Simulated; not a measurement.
# Run report: In5N5 (charge +1), geometry relaxation (part 1 of 2)

The run: geometry relaxation of In5N5, charge +1, multiplicity 2. Method and program: UKS PBE0-D4/def2-SVP.

The geometry: GFN2-xTB start. Figures and captions count atoms from 1; the log counts them from 0 in places.

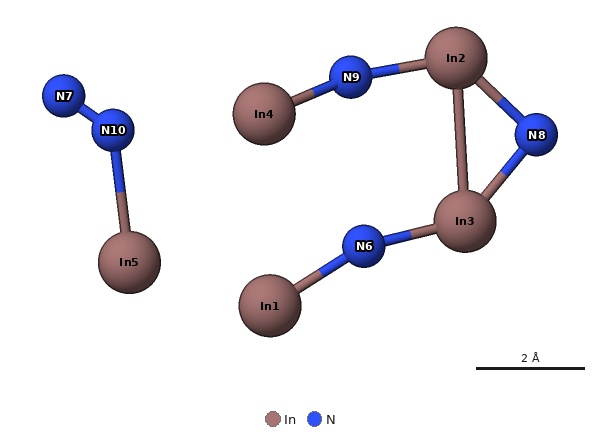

Figure 1. The input geometry (ball-and-stick view, seen at a tilt; atoms are numbered from 1 in the order of the input). Sticks mark near contacts.

### Input
```yaml
crystal:
  periodic: [false, false, false]
  atoms:
    - {symbol: In, position_ang: [-0.765440, -2.600590, -0.611480]}
    - {symbol: In, position_ang: [3.353740, 1.380430, 0.180790]}
    - {symbol: In, position_ang: [2.969230, -1.636610, 0.400720]}
    - {symbol: In, position_ang: [-0.596770, 1.084950, -0.012380]}
    - {symbol: In, position_ang: [-3.790090, -1.106750, 0.085390]}
    - {symbol: N, position_ang: [0.998960, -1.751760, 0.068360]}
    - {symbol: N, position_ang: [-4.393730, 2.143260, -0.466530]}
    - {symbol: N, position_ang: [4.511640, -0.259810, 0.727390]}
    - {symbol: N, position_ang: [1.434750, 1.347430, -0.412890]}
    - {symbol: N, position_ang: [-3.722280, 1.399460, 0.040640]}
basis:
  gaussian: {orbitals: def2-SVP}
total_charge: 1
magnetization: {spin_polarized: true, initial_magnetization: 1}
hamiltonian: {xc: pbe0, dispersion: d4}
scf: {lower_state_search: "off"}
output: {orbitals: {seedname: orbitals}}
relax: {f_tol: 0.03, max_steps: 70}
```

Run as:
```bash
dft run in.yaml --threads 4 --pin off --events-out ev --progress --plain --max-ram 6963MiB
```

### Output
```
Functional definition: PBE0
  name "PBE0"
  cite "Adamo & Barone, J. Chem. Phys. 110, 6158 (1999) doi:10.1063/1.478522"
  cite "Perdew, Burke & Ernzerhof, Phys. Rev. Lett. 77, 3865 (1996) doi:10.1103/PhysRevLett.77.3865"
  parent pbe
  parameter a = 0.25
  parameter kappa = 0.804
  parameter beta = 0.06672455060314922
  exchange = (1 - a)*pbe_x(kappa = kappa, mu = beta*pi^2/3) + a*exact_x
  correlation = pbe_c(beta = beta)
these checks for a lower state are left out or cut short: stability, starts, cluster_reference, orbital_swaps, neighbouring_geometries, increment
2650 factors; integrals over basis functions are off by at most 1.8e-4 eV
mean field evaluation 1: about -33230.8488 eV, gradient 1.1e2 eV
mean field evaluation 2: about -32258.8571 eV, gradient 2.5e2 eV
mean field evaluation 4: about -32865.8744 eV, gradient 1.9e2 eV
mean field evaluation 8: about -33294.1207 eV, gradient 2.3e0 eV
mean field evaluation 16: about -33294.4400 eV, gradient 2.4e-6 eV
mean field -33294.44003450 eV, -1223.5481034858 hartree, gradient 2.8e-6 eV, S^2 0.860619; 0 other end points of the search recorded, 0 dependent functions left out
the calculation of the forces begins
reference -33294.44007831 eV, -1223.5481050960 hartree; 70, 69 occupied and 130, 131 virtual orbitals, 2650 factors
relax step   1: F+E_penalty+E_count = -33295.00121833 eV  Δ(F+E_penalty+E_count) = +0.000e0 eV  max|allowed force component| = 2.822e0 eV/Å  Δτ_max = 0.0000 Å  (72 SCF iters, accepted)
these checks for a lower state are left out or cut short: stability, starts, cluster_reference, orbital_swaps, neighbouring_geometries, increment
2650 factors; integrals over basis functions are off by at most 1.7e-4 eV
mean field -33295.13549717 eV, -1223.5736612675 hartree, gradient 2.4e-6 eV, S^2 0.799426; 0 other end points of the search recorded, 0 dependent functions left out
[... from here on the field's lines of each further geometry are left out, up to the last ...]
relax step   2: F+E_penalty+E_count = -33295.66998142 eV  Δ(F+E_penalty+E_count) = -6.688e-1 eV  max|allowed force component| = 1.810e0 eV/Å  Δτ_max = 0.1947 Å  (47 SCF iters, accepted)
relax step   3: F+E_penalty+E_count = -33296.03361129 eV  Δ(F+E_penalty+E_count) = -3.636e-1 eV  max|allowed force component| = 1.869e0 eV/Å  Δτ_max = 0.1950 Å  (48 SCF iters, accepted)
relax step   4: F+E_penalty+E_count = -33296.30425736 eV  Δ(F+E_penalty+E_count) = -2.706e-1 eV  max|allowed force component| = 1.846e0 eV/Å  Δτ_max = 0.1951 Å  (48 SCF iters, accepted)
relax step   5: F+E_penalty+E_count = -33296.55649953 eV  Δ(F+E_penalty+E_count) = -2.522e-1 eV  max|allowed force component| = 1.419e0 eV/Å  Δτ_max = 0.1953 Å  (45 SCF iters, accepted)
relax step   6: F+E_penalty+E_count = -33296.70862836 eV  Δ(F+E_penalty+E_count) = -1.521e-1 eV  max|allowed force component| = 8.024e-1 eV/Å  Δτ_max = 0.2000 Å  (45 SCF iters, accepted)
relax step   7: F+E_penalty+E_count = -33296.86444374 eV  Δ(F+E_penalty+E_count) = -1.558e-1 eV  max|allowed force component| = 7.050e-1 eV/Å  Δτ_max = 0.1948 Å  (42 SCF iters, accepted)
relax step   8: F+E_penalty+E_count = -33296.97679413 eV  Δ(F+E_penalty+E_count) = -1.124e-1 eV  max|allowed force component| = 5.839e-1 eV/Å  Δτ_max = 0.1998 Å  (42 SCF iters, accepted)
relax step   9: F+E_penalty+E_count = -33296.99805958 eV  Δ(F+E_penalty+E_count) = -2.127e-2 eV  max|allowed force component| = 1.982e0 eV/Å  Δτ_max = 0.1927 Å  (42 SCF iters, accepted)
relax step  10: F+E_penalty+E_count = -33296.85914977 eV  Δ(F+E_penalty+E_count) = +1.389e-1 eV  max|allowed force component| = 4.476e0 eV/Å  Δτ_max = 0.1893 Å  (42 SCF iters, rejected (line search))
relax step  11: F+E_penalty+E_count = -33297.03158461 eV  Δ(F+E_penalty+E_count) = -3.353e-2 eV  max|allowed force component| = 1.237e0 eV/Å  Δτ_max = 0.0946 Å  (40 SCF iters, accepted)
relax step  12: F+E_penalty+E_count = -33297.05724670 eV  Δ(F+E_penalty+E_count) = -2.566e-2 eV  max|allowed force component| = 9.703e-2 eV/Å  Δτ_max = 0.0977 Å  (36 SCF iters, accepted)
relax step  13: F+E_penalty+E_count = -33297.06374223 eV  Δ(F+E_penalty+E_count) = -6.496e-3 eV  max|allowed force component| = 2.180e-1 eV/Å  Δτ_max = 0.1499 Å  (34 SCF iters, accepted)
relax step  14: F+E_penalty+E_count = -33297.05250726 eV  Δ(F+E_penalty+E_count) = +1.123e-2 eV  max|allowed force component| = 1.925e0 eV/Å  Δτ_max = 0.1430 Å  (38 SCF iters, rejected (line search))
relax step  15: F+E_penalty+E_count = -33297.06993215 eV  Δ(F+E_penalty+E_count) = -6.190e-3 eV  max|allowed force component| = 3.958e-1 eV/Å  Δτ_max = 0.0715 Å  (36 SCF iters, accepted)
relax step  16: F+E_penalty+E_count = -33297.08043632 eV  Δ(F+E_penalty+E_count) = -1.050e-2 eV  max|allowed force component| = 1.127e-1 eV/Å  Δτ_max = 0.1000 Å  (38 SCF iters, accepted)
relax step  17: F+E_penalty+E_count = -33297.08222017 eV  Δ(F+E_penalty+E_count) = -1.784e-3 eV  max|allowed force component| = 1.096e-1 eV/Å  Δτ_max = 0.1500 Å  (39 SCF iters, accepted)
relax step  18: F+E_penalty+E_count = -33297.08719242 eV  Δ(F+E_penalty+E_count) = -4.972e-3 eV  max|allowed force component| = 6.466e-1 eV/Å  Δτ_max = 0.0613 Å  (35 SCF iters, accepted)
relax step  19: F+E_penalty+E_count = -33297.09337954 eV  Δ(F+E_penalty+E_count) = -6.187e-3 eV  max|allowed force component| = 2.943e-1 eV/Å  Δτ_max = 0.0932 Å  (34 SCF iters, accepted)
relax step  20: F+E_penalty+E_count = -33297.10636274 eV  Δ(F+E_penalty+E_count) = -1.298e-2 eV  max|allowed force component| = 1.436e-1 eV/Å  Δτ_max = 0.1951 Å  (38 SCF iters, accepted)
relax step  21: F+E_penalty+E_count = -33297.11819476 eV  Δ(F+E_penalty+E_count) = -1.183e-2 eV  max|allowed force component| = 1.816e-1 eV/Å  Δτ_max = 0.1930 Å  (38 SCF iters, accepted)
relax step  22: F+E_penalty+E_count = -33297.13533222 eV  Δ(F+E_penalty+E_count) = -1.714e-2 eV  max|allowed force component| = 1.552e-1 eV/Å  Δτ_max = 0.1936 Å  (39 SCF iters, accepted)
relax step  23: F+E_penalty+E_count = -33297.14795826 eV  Δ(F+E_penalty+E_count) = -1.263e-2 eV  max|allowed force component| = 3.363e-1 eV/Å  Δτ_max = 0.1936 Å  (39 SCF iters, accepted)
relax step  24: F+E_penalty+E_count = -33297.16162709 eV  Δ(F+E_penalty+E_count) = -1.367e-2 eV  max|allowed force component| = 9.620e-1 eV/Å  Δτ_max = 0.1947 Å  (34 SCF iters, accepted)
relax step  25: F+E_penalty+E_count = -33297.17812227 eV  Δ(F+E_penalty+E_count) = -1.650e-2 eV  max|allowed force component| = 1.044e0 eV/Å  Δτ_max = 0.1922 Å  (39 SCF iters, accepted)
relax step  26: F+E_penalty+E_count = -33297.19232044 eV  Δ(F+E_penalty+E_count) = -1.420e-2 eV  max|allowed force component| = 5.711e-1 eV/Å  Δτ_max = 0.1950 Å  (39 SCF iters, accepted)
relax step  27: F+E_penalty+E_count = -33297.20582160 eV  Δ(F+E_penalty+E_count) = -1.350e-2 eV  max|allowed force component| = 1.200e-1 eV/Å  Δτ_max = 0.1926 Å  (40 SCF iters, accepted)
relax step  28: F+E_penalty+E_count = -33297.20929356 eV  Δ(F+E_penalty+E_count) = -3.472e-3 eV  max|allowed force component| = 5.383e-1 eV/Å  Δτ_max = 0.1946 Å  (39 SCF iters, accepted)
relax step  29: F+E_penalty+E_count = -33297.21488197 eV  Δ(F+E_penalty+E_count) = -5.588e-3 eV  max|allowed force component| = 1.062e-1 eV/Å  Δτ_max = 0.0679 Å  (34 SCF iters, accepted)
the calculation of the forces begins
reference -33296.73247495 eV, -1223.6323491184 hartree; 70, 69 occupied and 130, 131 virtual orbitals, 2651 factors
relax step  30: F+E_penalty+E_count = -33297.21682126 eV  Δ(F+E_penalty+E_count) = -1.939e-3 eV  max|allowed force component| = 4.129e-2 eV/Å  Δτ_max = 0.0266 Å  (37 SCF iters, accepted)
these checks for a lower state are left out or cut short: stability, starts, cluster_reference, orbital_swaps, neighbouring_geometries, increment
2651 factors; integrals over basis functions are off by at most 5.1e-4 eV
mean field -33296.73274340 eV, -1223.6323589837 hartree, gradient 4.0e-6 eV, S^2 0.774009; 0 other end points of the search recorded, 0 dependent functions left out
the calculation of the forces begins
reference -33296.73278811 eV, -1223.6323606270 hartree; 70, 69 occupied and 130, 131 virtual orbitals, 2651 factors
relax step  31: F+E_penalty+E_count = -33297.21712428 eV  Δ(F+E_penalty+E_count) = -3.030e-4 eV  max|allowed force component| = 2.637e-2 eV/Å  Δτ_max = 0.0162 Å  (38 SCF iters, accepted)
```

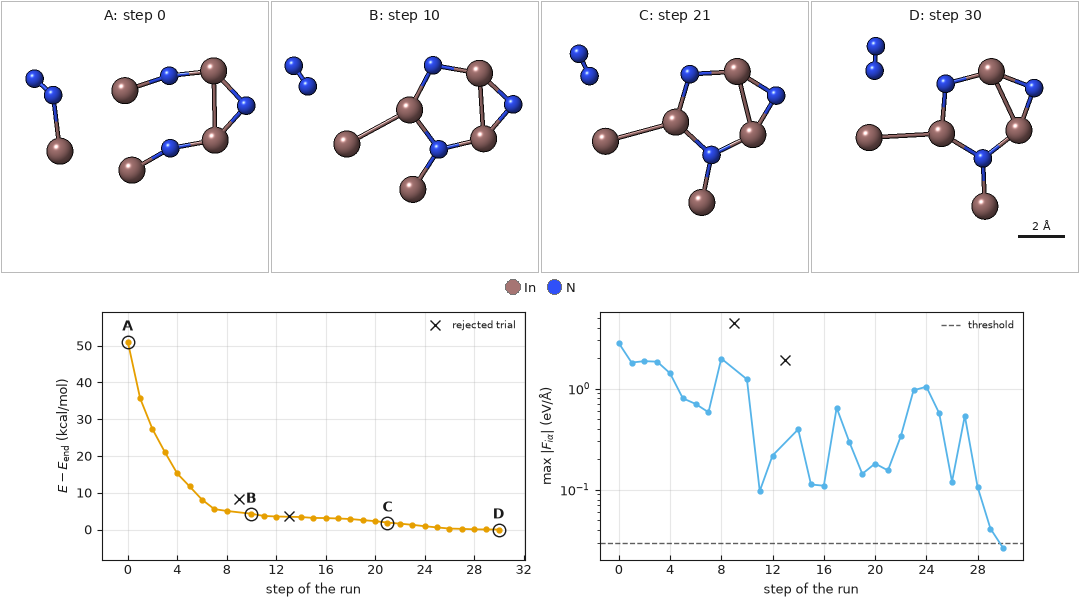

Figure 2. Frames of the relaxation (ball-and-stick view, seen at a tilt) above the curves, on which the letters mark them (the first geometry is step 0 here and step 1 in the log).

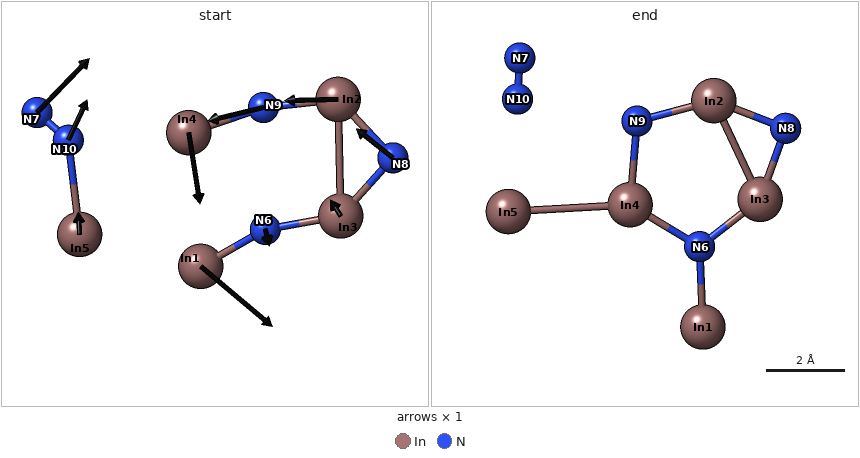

Figure 3. Before (left) and after (right) the relaxation, at one scale (ball-and-stick view, seen at a tilt). The black arrows give the displacements, at true length. The atom that moves furthest after the best rigid fit is In1 (2.44 Å). Largest moves by element: In 2.44 Å, N 2.04 Å. Among the contacts that change: In4–N6 3.256 → 2.136 Å, In4–In5 3.874 → 3.162 Å, In5–N10 2.508 → 2.999 Å, In4–N9 2.087 → 2.262 Å. New bonds form: In4–N6 (3.26 → 2.14 Å). Among the angles that change: In2–N9–In4 151.1° → 109.6°, In1–N6–In3 156.4° → 126.5°, N8–In2–N9 126.6° → 142.7°. Over 30 geometry steps the energy falls by 51.1 kcal/mol. Largest force component: 2.8 eV/Å at the start, 0.026 eV/Å at the end. The line search rejected the trial steps at points 9, 13 (counted from 0) and went back. (Atoms are counted from 1 in the order of the input.)

```
Total energy: -33297.21716900 eV, -1223.6501612963 hartree
Atom 0 at     0.871682    -4.401680    -0.015374 Å, force     0.002630     0.001493     0.000045 eV/Å
Atom 1 at     1.940035     1.615110     0.171813 Å, force    -0.026373    -0.008464    -0.001770 eV/Å
Atom 2 at     2.785248    -1.192757     0.156009 Å, force     0.004563     0.012138     0.000404 eV/Å
Atom 3 at    -0.569374    -0.867086    -0.015895 Å, force     0.002525     0.007684     0.000289 eV/Å
Atom 4 at    -3.717275    -0.604446    -0.156140 Å, force    -0.001669     0.001700     0.000345 eV/Å
Atom 5 at     1.067423    -2.238975     0.041359 Å, force    -0.000944    -0.010535    -0.000366 eV/Å
Atom 6 at    -2.879572     3.403892    -0.247288 Å, force    -0.002615     0.004611    -0.000396 eV/Å
Atom 7 at     3.686183     0.615492     0.243834 Å, force    -0.006343    -0.005151    -0.000449 eV/Å
Atom 8 at    -0.100787     1.344438     0.054951 Å, force     0.024796    -0.001804     0.002166 eV/Å
Atom 9 at    -3.083551     2.326022    -0.233259 Å, force     0.003429    -0.001671    -0.000268 eV/Å
Dipole moment:    -1.187276    -0.315386    -0.066186 e Å
Checks for a lower state left out: stability, starts, cluster_reference, orbital_swaps, neighbouring_geometries, increment
```

### Trajectory as extended XYZ (Å, eV, eV/Å), 31 frames, from step=1 to step=31
```
10
Properties=species:S:1:pos:R:3:forces:R:3 step=1 energy=-33295.00122
In   -0.7654   -2.6006   -0.6115    0.6628   0.3213   0.3134
In    3.3537    1.3804    0.1808    0.3602  -1.2684   0.2951
In    2.9692   -1.6366    0.4007   -0.0916   1.2118  -0.0373
In   -0.5968    1.0850   -0.0124    0.8010  -0.5801  -0.0451
In   -3.7901   -1.1067    0.0854    0.1875  -0.9794   0.0364
N     0.9990   -1.7518    0.0684   -0.5688  -0.4067  -0.1362
N    -4.3937    2.1433   -0.4665    1.9409  -1.7769   1.3564
N     4.5116   -0.2598    0.7274   -0.4217  -0.0442  -0.2135
N     1.4347    1.3474   -0.4129   -0.4333   0.6999  -0.1652
N    -3.7223    1.3995    0.0406   -2.4370   2.8225  -1.4039
10
Properties=species:S:1:pos:R:3:forces:R:3 step=2 energy=-33295.66998
In   -0.7545   -2.5829   -0.5915    0.0983  -0.0486   0.1040
In    3.3795    1.2667    0.1972    0.1677   0.3434   0.0493
In    2.9093   -1.4828    0.3829   -0.4431  -0.3802   0.0466
In   -0.4854    0.9253   -0.0145    0.0869  -0.6593   0.1012
In   -3.7384   -1.2771    0.0858    0.2417  -0.4183  -0.0199
N     0.9510   -1.7248    0.0805    0.1345   0.1861   0.0729
N    -4.4042    2.2585   -0.5089    0.9593  -1.3195   1.0741
N     4.5618   -0.2979    0.7326   -0.4031  -0.1438  -0.1856
N     1.4714    1.4448   -0.4485    0.3739   0.6305  -0.1481
N    -3.8904    1.4701    0.0845   -1.2162   1.8097  -1.0945
10
Properties=species:S:1:pos:R:3:forces:R:3 step=3 energy=-33296.03361
In   -0.7474   -2.6234   -0.5788   -0.1604  -0.2032  -0.0006
In    3.4101    1.2962    0.2038    0.0504   0.2712   0.0558
In    2.8515   -1.4773    0.3916   -0.1339  -0.2346   0.0712
In   -0.3738    0.7655   -0.0073    0.2391  -0.8333   0.0697
In   -3.6809   -1.3550    0.0803    0.2256  -0.1890  -0.0203
N     0.9085   -1.7089    0.0932    0.0446   0.5323   0.0943
N    -4.4113    2.3271   -0.5324    0.8637  -1.5567   1.3074
N     4.5161   -0.3191    0.7054   -0.2503  -0.1956  -0.1315
N     1.5176    1.5735   -0.4660    0.1315   0.5402  -0.1225
N    -3.9904    1.5213    0.1102   -1.0101   1.8687  -1.3235
10
Properties=species:S:1:pos:R:3:forces:R:3 step=4 energy=-33296.30426
In   -0.7438   -2.6455   -0.5679   -0.3488  -0.6169  -0.1350
In    3.4195    1.3258    0.2125    0.0209   0.0859   0.0998
In    2.8090   -1.4814    0.4036    0.3493  -0.0427   0.1076
In   -0.2852    0.5918   -0.0027    0.4678  -0.3505   0.0158
In   -3.6363   -1.3919    0.0783    0.1302  -0.0489  -0.0016
N     0.8731   -1.6603    0.0967   -0.1149   0.6020   0.0903
N    -4.4362    2.3661   -0.5355    0.9113  -1.6221   1.3652
N     4.4746   -0.3331    0.6810   -0.1615  -0.1741  -0.1061
N     1.5367    1.6645   -0.4755   -0.2355   0.3216  -0.0558
N    -4.0114    1.5639    0.1096   -1.0189   1.8456  -1.3803
10
Properties=species:S:1:pos:R:3:forces:R:3 step=5 energy=-33296.55650
In   -0.7402   -2.7902   -0.5467   -0.0584  -0.3866  -0.0340
In    3.4096    1.3631    0.2361    0.0188  -0.2574   0.1022
In    2.7578   -1.4935    0.4141    0.5171   0.0476   0.0573
In   -0.1481    0.4540    0.0161    0.2539  -0.0079  -0.1416
In   -3.5572   -1.4235    0.0787    0.1401   0.1570   0.0204
N     0.8125   -1.6124    0.0787   -0.2476   0.2410   0.0095
N    -4.4337    2.4262   -0.5483    0.6287  -1.2955   1.1205
N     4.4191   -0.3523    0.6407   -0.1339   0.0467  -0.0716
N     1.5479    1.8155   -0.4822   -0.4210   0.0363   0.0738
N    -4.0676    1.6132    0.1128   -0.6977   1.4187  -1.1364
10
Properties=species:S:1:pos:R:3:forces:R:3 step=6 energy=-33296.70863
In   -0.6747   -2.9398   -0.5089   -0.0319  -0.2786   0.0030
In    3.3191    1.3286    0.2497    0.3243  -0.2889   0.0891
In    2.8089   -1.5744    0.4095    0.3015  -0.0777   0.0459
In   -0.0174    0.3668   -0.0318   -0.5065  -0.0074  -0.1041
In   -3.3961   -1.3068    0.0581    0.2417   0.2392   0.0131
N     0.8380   -1.6636    0.1011    0.0480   0.0661  -0.0373
N    -4.5643    2.5206   -0.5411    0.3443  -0.7272   0.6333
N     4.4032   -0.3467    0.6136   -0.1114   0.2362  -0.0480
N     1.4915    1.9207   -0.4503   -0.2263   0.0358   0.0551
N    -4.2082    1.6947    0.1000   -0.3838   0.8024  -0.6500
10
Properties=species:S:1:pos:R:3:forces:R:3 step=7 energy=-33296.86444
In   -0.6060   -3.0743   -0.4640    0.1382  -0.0764   0.0807
In    3.2726    1.2978    0.2531   -0.0602  -0.0969  -0.0368
In    2.8723   -1.6261    0.4026   -0.0943   0.0751  -0.0030
In   -0.0510    0.2970   -0.0960   -0.2253  -0.0373  -0.0215
In   -3.2399   -1.1905    0.0527    0.2422   0.2284  -0.0078
N     0.8781   -1.6918    0.0884    0.0411  -0.1300  -0.0944
N    -4.6083    2.6186   -0.5422    0.2004  -0.6660   0.5523
N     4.4133   -0.3239    0.5963    0.0034   0.0726  -0.0122
N     1.4160    1.9403   -0.3809   -0.0346  -0.0745   0.1135
N    -4.3471    1.7529    0.0901   -0.2109   0.7050  -0.5707
10
Properties=species:S:1:pos:R:3:forces:R:3 step=8 energy=-33296.97679
In   -0.5669   -3.2043   -0.3214    0.0342  -0.1609   0.0136
In    3.2094    1.2941    0.2713   -0.0261   0.0424   0.0044
In    2.9159   -1.6229    0.3436   -0.1045  -0.0139  -0.0879
In   -0.0622    0.2031   -0.0964   -0.1227  -0.1480  -0.0130
In   -3.1324   -1.0236    0.0295    0.1266   0.0742  -0.0042
N     0.9372   -1.7697   -0.0214    0.0461   0.0916   0.0627
N    -4.6642    2.6970   -0.5344    0.1505  -0.5136   0.3635
N     4.4204   -0.2792    0.5522    0.0413  -0.0076   0.0154
N     1.3157    1.9164   -0.2409    0.0137   0.0519   0.0267
N    -4.3729    1.7890    0.0176   -0.1591   0.5839  -0.3811
10
Properties=species:S:1:pos:R:3:forces:R:3 step=9 energy=-33296.99806
In   -0.4990   -3.3672   -0.2440    0.1701  -0.0388   0.0282
In    3.1563    1.3033    0.2908   -0.0967   0.0256  -0.0284
In    2.9215   -1.6287    0.2724   -0.0066   0.1421   0.0098
In   -0.0835    0.1251   -0.1064    0.2839   0.2969  -0.0024
In   -2.9967   -0.9398   -0.0055   -0.1974  -0.0144   0.0034
N     0.9312   -1.8016   -0.0197   -0.0939  -0.1931  -0.0243
N    -4.7579    2.7684   -0.5115    0.9485  -1.9500   1.0729
N     4.3988   -0.2531    0.5269   -0.0235  -0.0865  -0.0229
N     1.2439    1.9283   -0.1682   -0.0489  -0.1640   0.0515
N    -4.3145    1.8654   -0.0348   -0.9354   1.9822  -1.0879
```

Run time: the PBE0-D4/def2-SVP relaxation behind this (10 atoms in its input) took 8.3 min of wall time on 4 threads of Intel Xeon Platinum 8259CL. The host was shared with other jobs. The program was a development build.
